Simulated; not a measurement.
Input file:

```
crystal:
  lattice:
    - [2.9688993551, 0.0, 0.0]
    - [0.0, 2.9688993551, 0.0]
    - [0.0, 0.0, 2.9688993551]
  atoms:
    - { symbol: Cr, position: [0.0, 0.0, 0.0], spin: -3.0 }
    - { symbol: Cr, position: [0.5, 0.5, 0.5], spin: -3.0 }
magnetization:
  spin_polarized: true
kpoints:
  mp_grid: { grid: [11, 11, 11] }
scf:
  occupations: { method: fermi_dirac, width: 0.05 }
hamiltonian:
  xc: pbe
  pseudopotentials: { kind: paw }
  hubbard: { sites: [{ species: Cr, l: d, u_eff: 3 }] }
output:
  forces: true
  stress: true
  eigenvalues: true
  hubbard: { sites: [{ species: Cr, l: d }] }
  populations: true
  dos: { projected: true, de: 0.1, e_range: [-10, 8] }
  write_density: true
  write_potential: true
  elf: true
  volumetric_format: npy
```

Launched as:

```sh
dft run input.yaml --threads 1 --pin off --max-ram 3072MiB --backend cpu --events-out ev --progress --plain --runs-dir out
```

Below, planes, directions and counts refer to the conventional cell (a = 2.97 Å, b = 2.97 Å, c = 2.97 Å, α = 90.00°, β = 90.00°, γ = 90.00°).

Space group Im-3m; a structure from a database of computed crystals, not necessarily the ambient phase; computed pressure about 54 GPa in this cell; the SCF solution may not be the lowest one; Hubbard U of 3 eV on Cr d only; the program warned that another magnetic order may lie lower; spin-polarised.

Theory: DFT, PBE+U, PAW with the program's default frozen-core files, scalar-relativistic.

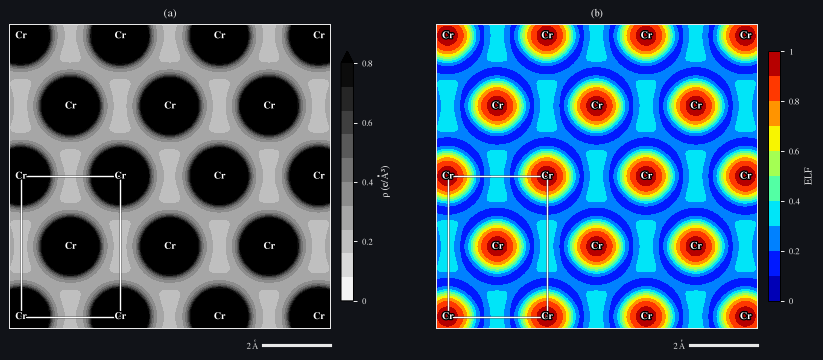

Cr. (a) valence pseudo-density; (b) electron localisation function on the (110) plane of the conventional cell.

In a PAW calculation such maps are meaningful between the atoms, not at the nuclei.

**Read the bonding off the picture.**

Atoms in the plane: Cr. Cr–Cr (2.57 Å): the density is about 0.27 e/Å³ at the midpoint; the ELF is about 0.25 at the midpoint (no localised pair shows between them). Between the atoms the lowest density in this plane is 0.22 e/Å³. The features right at Cr lie inside the PAW spheres, where the map follows smoothed inner orbitals and isn't to be read closely.

Run time: the run behind this (2 atoms in its input) took 16 s of wall time on one thread of Arm Neoverse V2, with a peak memory of 0.46 GiB. The host was shared, and the program was a development build.
